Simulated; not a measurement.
**LaMgNi4: single-point calculation**

The run: single-point calculation of LaMgNi4 (F-43m, 6 atoms in the cell). Method and program: DFT PBEsol, scalar-relativistic, plane waves, PAW, spin-polarised.

The structure derives from a Materials Project entry. Figures and captions count atoms from 1; the log counts them from 0 in places.

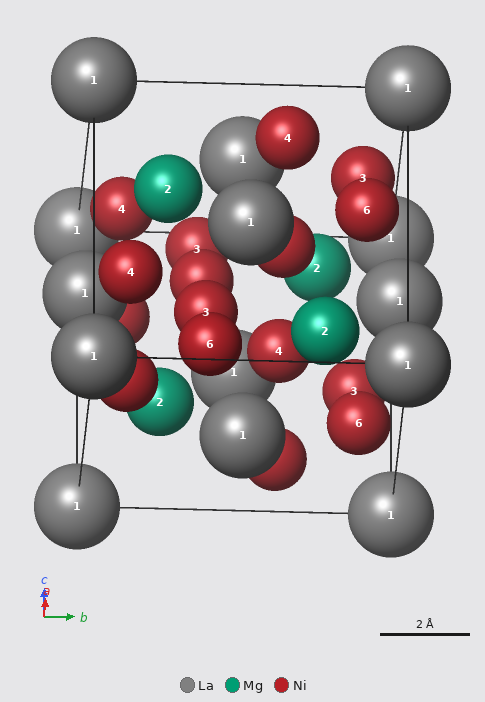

**Figure 1.** The input geometry (spheres-only view of the cell 4 times as large as that of the calculation, set on its symmetry axes, seen at an oblique angle; atoms are numbered from 1 in the order of the input). An atom can appear more than once, as a periodic image.

**Input**
```yaml
crystal:
  lattice:
    - [0.0, 3.54843477, 3.54843477]
    - [3.54843477, 0.0, 3.54843477]
    - [3.54843477, 3.54843477, 0.0]
  atoms:
    - { symbol: La, position: [0.0, 0.0, 0.0] }
    - { symbol: Mg, position: [0.75, 0.75, 0.75] }
    - { symbol: Ni, position: [0.37678046, 0.86965862, 0.37678046], spin: 0.8 }
    - { symbol: Ni, position: [0.37678046, 0.37678046, 0.37678046], spin: 0.8 }
    - { symbol: Ni, position: [0.37678046, 0.37678046, 0.86965862], spin: 0.8 }
    - { symbol: Ni, position: [0.86965862, 0.37678046, 0.37678046], spin: 0.8 }
basis:
  ecutwfc: 420
kpoints:
  mp_grid: { grid: [4, 4, 4] }
hamiltonian:
  xc: pbesol
scf:
  occupations: { method: gaussian, width: 0.1 }
  lower_state_search: "off"
output:
  forces: true
  stress: true
  eigenvalues: true
  populations: true
magnetization:
  spin_polarized: true
```

Command:
```bash
dft run input.yaml --threads 8 --pin off --max-ram 14336MiB --backend cpu --events-out ev --progress --plain --runs-dir out
```

**What the program printed**
```
La: projections on atomic orbitals take those of the free atom [Kr 4d10] 4f0 5s2 5p6 5d1 6s2, of charge +0.00 (hamiltonian.pseudopotentials.projection_atoms); the dataset's partial waves leave at most 1.9e-5 of an orbital's norm unspanned inside its sphere
Engine: dft, x86_64-unknown-linux-gnu
Pseudopotentials: kind: paw
Pseudopotential: La, paw, valence charge 11, recommended cutoff 420 eV (normal), La.paw
Pseudopotential: Mg, paw, valence charge 10, recommended cutoff 420 eV (normal), Mg.paw
Pseudopotential: Ni, paw, valence charge 18, recommended cutoff 420 eV (normal), Ni.paw
Functional definition: PBEsol
  exchange = pbesol_x
  correlation = pbesol_c
Crystal: 6 atoms, lattice volume = 89.359 Å³
Basis set: ecut = 420 eV, 1807 PW (Γ), exchange–correlation on 72×72×72 points (8 copies of the dense FFT grid, shifted against one another)
Bands: 58, of which v1, the nominal top of the filled ones, is band 47 counted from 1 (46 counted from 0)
Symmetry: 24 space group operations
Space group: F-43m (ITA 216), of the structure as read, at distance tolerance 4.5e-5 Å
Magnetic group: BNS 216.74 (UNI 1576), of the structure as read, at distance tolerance 4.5e-5 Å
k-points: 8 of 64 (time reversal used)
Non-local potential: La, projectors of the file, l = 0: 3, l = 1: 2, l = 2: 2, l = 3: 3
Non-local potential: Mg, projectors of the file, l = 0: 3, l = 1: 2, l = 2: 1
Non-local potential: Ni, projectors of the file, l = 0: 3, l = 1: 2, l = 2: 3, l = 3: 1
PAW form: soft (Blöchl's): semilocal exchange-correlation on the pseudo side does not see the compensation charge
PAW frozen core: La, regenerated for the run's functional, and the local potential with it (the file was generated under x = pbe(κ = 0.804, μ = 0.2195149727645171), c = pbe(β = 0.06672455060314922))
PAW frozen core: Mg, regenerated for the run's functional, and the local potential with it (the file was generated under x = pbe(κ = 0.804, μ = 0.2195149727645171), c = pbe(β = 0.06672455060314922))
PAW frozen core: Ni, regenerated for the run's functional, and the local potential with it (the file was generated under x = pbe(κ = 0.804, μ = 0.2195149727645171), c = pbe(β = 0.06672455060314922))
PAW one-centre angular grid: La, 590 points (default); XC on 64 Gauss nodes
PAW one-centre angular grid: Mg, 110 points (default); XC on 64 Gauss nodes
PAW one-centre angular grid: Ni, 590 points (default); XC on 64 Gauss nodes
Initial density: superposition of atomic densities (chi_scale 0.1, normalization cell, long waves kept (reshape's long-wave potential 0.00 eV rms))
Starting moments: Σ|m| = 3.2 μB on 4 of 6 sites
Initial wavefunctions: pseudopotential atomic-orbital guess
Functional: x = pbesol(κ = 0.804, μ = 0.12345679012345678), c = pbesol(β = 0.046)
iter 1 solved again at ethr=2.05e-3 eV; its pass at ethr=3.10e-3 eV (dr2=1.91e0 eV) is discarded
SCF iter   1: F=—  HF=-31295.493865 eV  |F-HF|=—  |Δ(HF+E_count)|=         —  Δρ=5.14e-2 (↑5.14e-2 ↓3.99e-2)  dr2=1.91e0  dr2_m=1.41e0  M=0.931 μB ∫|m|=1.556 μB  β_m=0.30  ethr=2.05e-3  ⟨swp⟩=1.0  Hψ=3781  notcnv=0
preconditioner: auto → Kerker (q_TF=auto, 2.747 Å⁻¹)  [metal: Δε(μ)=0.041 eV  Ē_g=6.092 eV  σ=0.100 eV  W_gap=0.22  n_scr=26 (ndim 8)  ℏωp=28.1 eV  f_vac=0.000  D(μ)=5.41/eV (n_scr^D=58)]
spin=Collinear: Kerker preconditioning applied to the charge; magnetization (m = ρ↑ − ρ↓) channel mixes plain (no charge-response kernel on spin).
SCF iter   2: F=—  HF=-31295.437785 eV  |F-HF|=—  |Δ(HF+E_count)|=   5.61e-2  Δρ=4.80e-2 (↑2.50e-2 ↓4.80e-2)  dr2=2.10e0  dr2_m=9.44e-1  M=0.809 μB ∫|m|=1.335 μB  β_m=0.30  ethr=2.05e-3  ⟨swp⟩=2.3  Hψ=1234  notcnv=0
SCF iter   3: F=—  HF=-31295.370226 eV  |F-HF|=—  |Δ(HF+E_count)|=   6.76e-2  Δρ=2.74e-2 (↑2.73e-2 ↓2.74e-2)  dr2=1.07e0  dr2_m=5.11e-1  M=0.797 μB ∫|m|=1.284 μB  β_m=0.30  ethr=2.05e-3  ⟨swp⟩=2.0  Hψ=1169  notcnv=0  defer=73
SCF iter   4: F=—  HF=-31294.879534 eV  |F-HF|=—  |Δ(HF+E_count)|=   4.91e-1  Δρ=2.48e-2 (↑2.48e-2 ↓1.64e-2)  dr2=8.48e-2  dr2_m=3.01e-1  M=0.755 μB ∫|m|=1.214 μB  β_m=0.30  ethr=1.15e-3  ⟨swp⟩=3.2  Hψ=1492  notcnv=0  defer=82
SCF iter   5: F=—  HF=-31294.941651 eV  |F-HF|=—  |Δ(HF+E_count)|=   6.21e-2  Δρ=1.93e-2 (↑1.93e-2 ↓1.44e-2)  dr2=3.21e-2  dr2_m=2.22e-1  M=0.661 μB ∫|m|=1.103 μB  β_m=0.30  ethr=9.11e-5  ⟨swp⟩=2.0  Hψ=1764  notcnv=0  defer=82
SCF iter   6: F=—  HF=-31294.994189 eV  |F-HF|=—  |Δ(HF+E_count)|=   5.25e-2  Δρ=1.95e-2 (↑1.95e-2 ↓1.10e-2)  dr2=7.05e-2  dr2_m=1.88e-1  M=0.543 μB ∫|m|=0.975 μB  β_m=0.30  ethr=3.45e-5  ⟨swp⟩=2.0  Hψ=1637  notcnv=0  defer=82
SCF iter   7: F=—  HF=-31294.997606 eV  |F-HF|=—  |Δ(HF+E_count)|=   3.42e-3  Δρ=1.44e-2 (↑1.30e-2 ↓1.44e-2)  dr2=1.35e-3  dr2_m=1.53e-1  M=0.459 μB ∫|m|=0.852 μB  β_m=0.30  ethr=3.45e-5  ⟨swp⟩=1.9  Hψ=1262  notcnv=0  defer=81
SCF iter   8: F=—  HF=-31295.007288 eV  |F-HF|=—  |Δ(HF+E_count)|=   9.68e-3  Δρ=1.41e-2 (↑1.11e-2 ↓1.41e-2)  dr2=5.71e-3  dr2_m=1.29e-1  M=0.375 μB ∫|m|=0.739 μB  β_m=0.30  ethr=1.45e-6  ⟨swp⟩=2.1  Hψ=1642  notcnv=0  defer=79
SCF iter   9: F=—  HF=-31295.017274 eV  |F-HF|=—  |Δ(HF+E_count)|=   9.99e-3  Δρ=1.22e-2 (↑1.08e-2 ↓1.22e-2)  dr2=1.53e-3  dr2_m=1.07e-1  M=0.301 μB ∫|m|=0.636 μB  β_m=0.30  ethr=1.45e-6  ⟨swp⟩=2.1  Hψ=1638  notcnv=0  defer=79
SCF iter  10: F=—  HF=-31295.023681 eV  |F-HF|=—  |Δ(HF+E_count)|=   6.41e-3  Δρ=1.05e-2 (↑1.02e-2 ↓1.05e-2)  dr2=1.23e-4  dr2_m=8.76e-2  M=0.240 μB ∫|m|=0.545 μB  β_m=0.30  ethr=1.45e-6  ⟨swp⟩=2.0  Hψ=1134  notcnv=0  defer=79
SCF iter  11: F=—  HF=-31295.028927 eV  |F-HF|=—  |Δ(HF+E_count)|=   5.25e-3  Δρ=9.31e-3 (↑9.31e-3 ↓8.97e-3)  dr2=7.99e-5  dr2_m=6.85e-2  M=0.194 μB ∫|m|=0.467 μB  β_m=0.30  ethr=1.32e-7  ⟨swp⟩=2.0  Hψ=1559  notcnv=0  defer=79
Mixer restart at iter 11: flushing history
spin-set hold released at iteration 11 (site moments contracting): the magnetisation degrees of freedom join the quasi-Newton model from the next iteration; the mixer history was flushed
SCF iter  12: F=—  HF=-31295.033089 eV  |F-HF|=—  |Δ(HF+E_count)|=   4.16e-3  Δρ=8.12e-3 (↑8.12e-3 ↓7.92e-3)  dr2=3.36e-5  dr2_m=5.27e-2  M=0.157 μB ∫|m|=0.400 μB  β_m=0.31  ethr=8.60e-8  ⟨swp⟩=2.0  Hψ=1596  notcnv=0  defer=79
SCF iter  13: F=—  HF=-31295.042770 eV  |F-HF|=—  |Δ(HF+E_count)|=   9.68e-3  Δρ=3.99e-3 (↑3.99e-3 ↓3.44e-3)  dr2=1.94e-4  dr2_m=1.13e-2  M=0.061 μB ∫|m|=0.187 μB  β_m=0.52  ethr=3.61e-8  ⟨swp⟩=3.0  Hψ=2129  notcnv=0  defer=79
SCF iter  14: F=—  HF=-31295.045454 eV  |F-HF|=—  |Δ(HF+E_count)|=   2.68e-3  Δρ=1.31e-3 (↑1.31e-3 ↓4.60e-4)  dr2=1.46e-3  dr2_m=2.95e-4  M=-0.009 μB ∫|m|=0.009 μB  β_m=0.40  ethr=3.61e-8  ⟨swp⟩=3.0  Hψ=2123  notcnv=0  defer=79
SCF iter  15: F=—  HF=-31295.045376 eV  |F-HF|=—  |Δ(HF+E_count)|=   7.79e-5  Δρ=4.86e-4 (↑4.86e-4 ↓2.59e-4)  dr2=6.46e-5  dr2_m=9.67e-5  M=-0.004 μB ∫|m|=0.011 μB  β_m=0.70  ethr=3.61e-8  ⟨swp⟩=2.0  Hψ=1634  notcnv=0  defer=79
SCF iter  16: F=—  HF=-31295.045457 eV  |F-HF|=—  |Δ(HF+E_count)|=   8.06e-5  Δρ=2.89e-4 (↑1.03e-4 ↓2.89e-4)  dr2=2.46e-5  dr2_m=3.07e-5  M=0.003 μB ∫|m|=0.015 μB  β_m=0.79  ethr=3.61e-8  ⟨swp⟩=2.2  Hψ=1226  notcnv=0  defer=79
SCF iter  17: F=—  HF=-31295.045475 eV  |F-HF|=—  |Δ(HF+E_count)|=   1.84e-5  Δρ=2.40e-5 (↑2.40e-5 ↓1.20e-5)  dr2=4.62e-7  dr2_m=1.41e-7  M=-0.000 μB ∫|m|=0.001 μB  β_m=0.86  ethr=2.64e-8  ⟨swp⟩=2.1  Hψ=1259  notcnv=0  defer=79
SCF iter  18: F=—  HF=-31295.045476 eV  |F-HF|=—  |Δ(HF+E_count)|=   3.60e-7  Δρ=1.96e-5 (↑1.96e-5 ↓1.20e-5)  dr2=6.35e-7  dr2_m=1.43e-8  M=0.000 μB ∫|m|=0.000 μB  β_m=0.86  ethr=4.97e-10  ⟨swp⟩=2.0  Hψ=1518  notcnv=0  defer=79
iter 19 did not close the SCF: its close was put off for a magnetic moment that had not settled (scf_convergence_deferred on its scf_iter line)
SCF iter  19: F=-31295.045476 eV  HF=-31295.045476 eV  |F-HF|=3.60e-10  |Δ(HF+E_count)|=   4.81e-8  Δρ=1.62e-6 (↑8.61e-7 ↓1.62e-6)  dr2=8.61e-10  dr2_m=1.04e-9  M=0.000 μB ∫|m|=0.000 μB  β_m=0.93  ethr=1.08e-10  ⟨swp⟩=9.5  Hψ=3977  notcnv=0
SCF iter  20: F=-31295.045476 eV  HF=-31295.045476 eV  |F-HF|=1.50e-9  |Δ(HF+E_count)|=   1.05e-9  Δρ=1.12e-6 (↑5.95e-7 ↓1.12e-6)  dr2=1.78e-9  dr2_m=8.62e-11  M=-0.000 μB ∫|m|=0.000 μB  ethr=1.00e-12  ⟨swp⟩=1.9  Hψ=2232  notcnv=0
WARN: the starting moments were not kept: the SCF closed with an absolute magnetisation of 2.6e-5 μB, where they sum to 3.2 μB in size (4 sites). That is at most 0.1 of that sum. Measured as dr2_m measures the in/out step, that magnetisation stands 1.3e-10 eV from none, at or under the dr2_threshold of 1.0e-7 eV: it is no larger than a step whose dr2_m would equal this threshold. The system may hold no moment; this SCF shows only that its start led to no more than that. To try another start: raise the starting moments (crystal.atoms[].spin, magnetization.per_species, magnetization.initial_magnetization, or on a non-collinear deck that types none of these the spinor_matrix: blocks that start its atoms; where the total moment is fixed, keep their sum and leave initial_magnetization as it is; typed ones take the place of any that the run laid by itself, positive ones on a crystal's lanthanoids without a Hubbard term where scf.initial_density.shell_occupations: [] is typed) or, if the notice of its spin-set hold's release reads "site moments contracting" or "site moments show no strong build", lengthen the hold (scf.mixing.spin_hold: { on: { confirm: 4 } }). Each may lead to a state that holds a moment. A second SCF, from the converged charge density, with the starting moments and any scf.initial_density.shell_occupations laid on it anew, would have followed, and was not run: the deck does not ask for one (magnetization.retry_lost_moments is false, the default). To let it run, set magnetization.retry_lost_moments: true and run the deck again, where that key's refused combinations let it; where memory then withholds it, that run's warning says so.
SCF 1 converged in 20 iterations: F = -31295.045476 eV  dr2 = 1.78e-9
  greatest PAW one-centre occupation: 1.001 electrons in one spin orbital (limit 2), on the Ni atom at site 5 (counted from 0), in its partial waves of l = 1
```

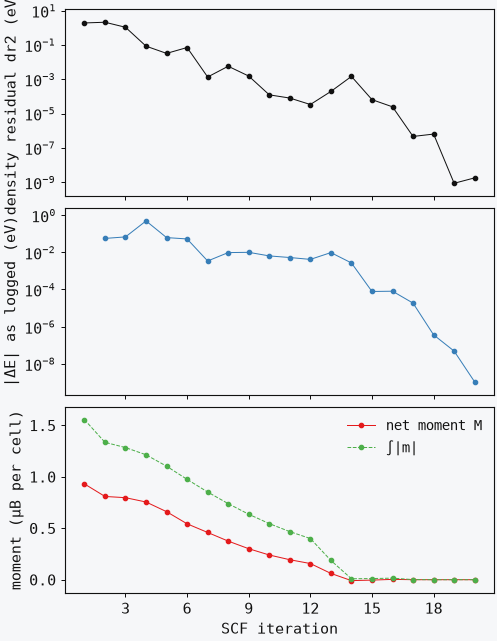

**Figure 2.** Convergence of the self-consistent field: density residual dr2, size of the energy change and magnetic moment against the SCF iteration. The residual falls unevenly and jumps up by a factor of two or more 5 times on the way down. The net moment goes from 0.9 to 0.0 μB per cell, and ∫|m| falls to zero.

```
SCF converged after 20 iterations
Magnetization: -0.0000 μB (46.5000 up, 46.5000 down)
Absolute magnetization: 0.0000 μB (∫|ρ↑−ρ↓|, with the PAW one-centre terms)
Spin contamination: 0.0000 ħ² per cell (⟨S²⟩ above its minimum at these occupations)
Per-site moments (μB) at R_I (Å): [(-2.6164592870400868e-6, 1.215264317263935), (-1.4021996058334775e-6, 1.2121213127970127), (2.9350127110781374e-6, 1.020270550821787), (2.935012710948841e-6, 1.020270550821787), (2.9350127107686057e-6, 1.020270550821787), (2.935012710791929e-6, 1.020270550821787)]
Free energy (F): -31295.045476 eV
Harris-Foulkes:  -31295.045476 eV  (|F-HF|=1.50e-9)
Internal energy: -31295.030990 eV  (E = F + TS)
E sigma→0 (E₀):  -31295.038233 eV
Entropy (-TS):   -0.014485 eV (-2.414 meV/atom)
Fermi energy:    14.602905 eV
--- Per-component energies (eV) ---
  E_band       = -1616.777150
  E_kinetic    = 1408.950036
  E_local      = -18771.495006  (includes V_loc(G=0)·N_el)
  E_nonlocal   = 2745.397132
  E_hartree    = 7911.833246
  E_xc         = -506.486335
  E_vxc        = -623.797032  (∫ρ·V_xc dr)
  E_paw        = -11997.084437  (= ΣΔE_a)
  E_vpaw       = -2199.493463  (= ΣTr[D̂ρ^β])
  E_aug_tail   = 0.001865  (compensation charges beyond the density's cutoff)
  E_ewald      = -12087.165019
  E_core_change = 1.017527  (= ΣΔE_core)
  E_smearing   = -0.014485  (= −TS)
  E_closure    = -0.000000  (closes the sum)
  Σ components = -31295.045476   (vs F -31295.045476, Δ=0.00e0)
--- Forces (eV/Å), atoms counted from 1 ---
  atom   1  La     0.00000000    -0.00000000    -0.00000000
  atom   2  Mg    -0.00000000     0.00000000     0.00000000
  atom   3  Ni     0.00179485    -0.00179485     0.00179485
  atom   4  Ni    -0.00179485    -0.00179485    -0.00179485
  atom   5  Ni     0.00179485     0.00179485    -0.00179485
  atom   6  Ni    -0.00179485     0.00179485     0.00179485
  max |Σ_I F_I| component: 1.49e-16 eV/Å
--- Stress (GPa, compression-positive) ---
       -3.425871       0.000000       0.000000
       -0.000000      -3.425871      -0.000000
       -0.000000      -0.000000      -3.425871
  P = ⅓ Tr σ = -3.4259 GPa (-34.259 kbar)
--- Band table (eV; the first three rows and the last of 16) ---
  k-point 0 ↑: bands = ["-87.8751", "-87.8542", "-87.8542", "-87.8542", "-60.3657", "-48.6079", "-48.4784", "-48.4784", "-48.4784", "-48.3856", "-48.3856", "-48.3577", "-48.3577", "-48.3577", "-48.3261", "-48.3261", "-48.3261", "-27.3139", "-27.3139", "-27.3139", "-16.8587", "-0.8553", "-0.8553", "-0.8553", "7.4548", "10.9913", "11.3268", "11.3268", "11.3268", "12.1743", "12.1743", "12.1743", "12.2910", "12.2910", "13.7766", "13.7766", "13.7766", "13.7989", "13.7989", "13.8475", "13.8475", "13.8475", "14.6291", "14.6291", "14.6291", "14.7704", "14.7704", "14.7704", "15.1006", "15.2095", "15.2095", "17.7603", "17.7757", "17.7757", "17.7757", "17.9583", "17.9583", "17.9583"]
  k-point 1 ↑: bands = ["-87.8730", "-87.8563", "-87.8541", "-87.8541", "-60.3657", "-48.5930", "-48.4844", "-48.4745", "-48.4745", "-48.3820", "-48.3820", "-48.3669", "-48.3584", "-48.3584", "-48.3329", "-48.3329", "-48.3261", "-27.3141", "-27.3139", "-27.3139", "-16.8540", "-0.9555", "-0.8616", "-0.8616", "8.1885", "10.8056", "11.3988", "11.3988", "11.4613", "12.0869", "12.2448", "12.2448", "12.5033", "12.5033", "13.2920", "13.2920", "13.3854", "13.5679", "13.5679", "13.6208", "13.8176", "13.8616", "13.8616", "14.0643", "14.0643", "14.7704", "15.0228", "15.0228", "15.1429", "16.2818", "16.2818", "17.6221", "17.8583", "17.8583", "17.9585", "17.9585", "17.9961", "18.2196"]
  k-point 2 ↑: bands = ["-87.8701", "-87.8591", "-87.8541", "-87.8541", "-60.3657", "-48.5742", "-48.4941", "-48.4705", "-48.4705", "-48.3763", "-48.3759", "-48.3759", "-48.3608", "-48.3608", "-48.3407", "-48.3407", "-48.3261", "-27.3142", "-27.3140", "-27.3140", "-16.8493", "-1.0496", "-0.8680", "-0.8680", "9.5292", "10.0139", "11.4922", "11.4922", "11.8859", "12.0810", "12.3212", "12.3212", "12.6338", "12.6947", "12.6947", "12.8323", "12.8891", "12.8891", "13.2973", "13.2973", "13.7883", "13.8205", "13.8205", "13.9976", "13.9976", "14.7704", "15.2085", "15.5271", "15.5271", "16.8637", "16.8637", "17.6612", "17.7024", "17.7024", "17.8824", "17.9729", "17.9729", "18.0331"]
  k-point 7 ↓: bands = ["-87.8666", "-87.8626", "-87.8541", "-87.8541", "-60.3657", "-48.5465", "-48.5251", "-48.4629", "-48.4625", "-48.3817", "-48.3780", "-48.3685", "-48.3647", "-48.3527", "-48.3465", "-48.3391", "-48.3386", "-27.3142", "-27.3140", "-27.3140", "-16.8463", "-0.9728", "-0.9617", "-0.9150", "10.0051", "10.6939", "10.7742", "11.6402", "12.0366", "12.2528", "12.2606", "12.5081", "12.5672", "12.5984", "12.7000", "12.7593", "12.9875", "13.1195", "13.1607", "13.2635", "13.5235", "13.5262", "13.6825", "13.7273", "14.0760", "14.1404", "14.6033", "14.7817", "16.3849", "17.0988", "17.4786", "17.7433", "17.8327", "17.8960", "17.9004", "18.0914", "18.1253", "18.1560"]
--- Löwdin populations: 6 sites ---
  site symbol       q [e]    m [muB]
     0     La     11.9633    -0.0000
     1     Mg      8.8676    -0.0000
     2     Ni     17.8034     0.0000
     3     Ni     17.8034     0.0000
     4     Ni     17.8034     0.0000
     5     Ni     17.8034     0.0000
  spilling = 0.010276 (of n_electrons = 93.000000)
```

**File populations.tsv**
```
# site	symbol	l	j	q_up	q_dn
# orbitals = lowdin
# n_electrons = 93.000000
# spilling = 0.010276
# projection_atom_La: [Kr 4d10] 4f0 5s2 5p6 5d1 6s2
0	La	0_5S	-	0.974040	0.974040
0	La	0_6S	-	0.360510	0.360511
0	La	1_5P	-	2.975441	2.975441
0	La	2_5D	-	1.526589	1.526596
0	La	3_4F	-	0.145081	0.145081
1	Mg	0_2S	-	0.995611	0.995611
1	Mg	0_3S	-	0.438464	0.438465
1	Mg	1_2P	-	2.999711	2.999711
2	Ni	0_3S	-	0.996085	0.996085
2	Ni	0_4S	-	0.450490	0.450490
2	Ni	1_3P	-	2.997617	2.997617
2	Ni	2_3D	-	4.457489	4.457486
3	Ni	0_3S	-	0.996085	0.996085
3	Ni	0_4S	-	0.450490	0.450490
3	Ni	1_3P	-	2.997617	2.997617
3	Ni	2_3D	-	4.457489	4.457486
4	Ni	0_3S	-	0.996085	0.996085
4	Ni	0_4S	-	0.450490	0.450490
4	Ni	1_3P	-	2.997617	2.997617
4	Ni	2_3D	-	4.457489	4.457486
5	Ni	0_3S	-	0.996085	0.996085
5	Ni	0_4S	-	0.450490	0.450490
5	Ni	1_3P	-	2.997617	2.997617
5	Ni	2_3D	-	4.457489	4.457486
```

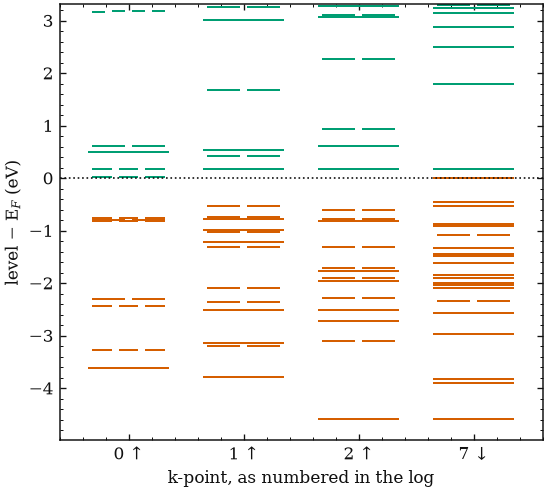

**Figure 3.** Kohn–Sham levels near the Fermi level (dotted) at the few k-points that the log prints; levels within 0.02 eV of each other stand side by side. The system is metallic on the full mesh.

**Key numbers**

```csv
quantity,value
outcome,converged
space group (tolerance 0.01 Å),F-43m (216)
electrons treated,93
free energy,−31295.0455 eV
Fermi energy,14.603 eV
gap on the k-point mesh,none (metallic)
net moment of the cell,0.00 μB
integrated absolute moment,0.00 μB
pressure,−3.43 GPa
largest force (length of the vector),0.003 eV/Å
hardware,"8 threads of Intel Xeon @ 2.50GHz (Skylake/Cascade Lake), 32 GiB of memory available, shared host"
wall time,3.1 s (CPU time 18 s)
peak memory,0.63 GiB
```

**Notes**

The electronic state found may not be the lowest one. Warnings of the run: some starting moments were not kept.
